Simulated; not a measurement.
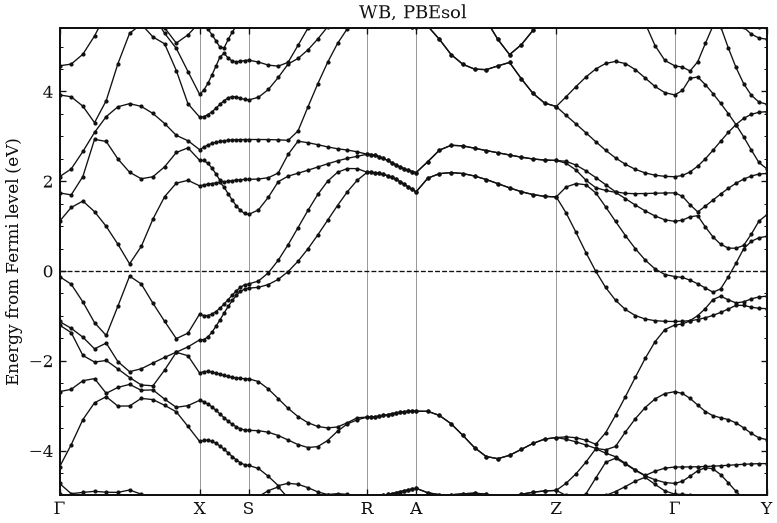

Band structure. Energies are counted from the Fermi level. The path runs straight from each named point to the next.

Structure: WB, space group Cmcm, 4 atoms in the primitive cell, strain z fixed volume of 0.04; a = 4.44 Å, b = 4.44 Å, c = 3.22 Å, α = 90.00°, β = 90.00°, γ = 139.11°.

PBEsol, all-electron LAPW, no spin polarisation, no spin-orbit coupling, 9×9×9 k mesh, Fermi-Dirac smearing of 0.05 eV.

Metal, semiconductor or insulator?

A metal: bands cross the Fermi level along this path.

Which levels at X lie nearest to the Fermi level?

At X the nearest levels lie 0.96 eV below and 1.90 eV above the Fermi level.

Spin-orbit coupling is left out, which matters for W. The cell comes from a database of computed structures, and whether it is the stable form of this composition wasn't checked. Bands are joined in order of energy, so crossings between the computed points show as kinks or gaps. In reduced coordinates of the cell that was run, X is (0.285, 0.285, 0), S is (0, 0.5, 0), R is (0, 0.5, 0.5), A is (0.285, 0.285, 0.5), Z is (0, 0, 0.5) and Y is (−0.5, 0.5, 0).

Time and hardware: the PBEsol band structure behind this (4 atoms in its input) took 46 s of wall time on 2 threads of Arm Neoverse V2, with a peak memory of 0.77 GiB. The command was `dft run input.yaml --threads 2 --pin off --max-ram 8192MiB --backend cpu --events-out ev --progress --plain --runs-dir out`. The host was shared with other jobs. The program was a development build.
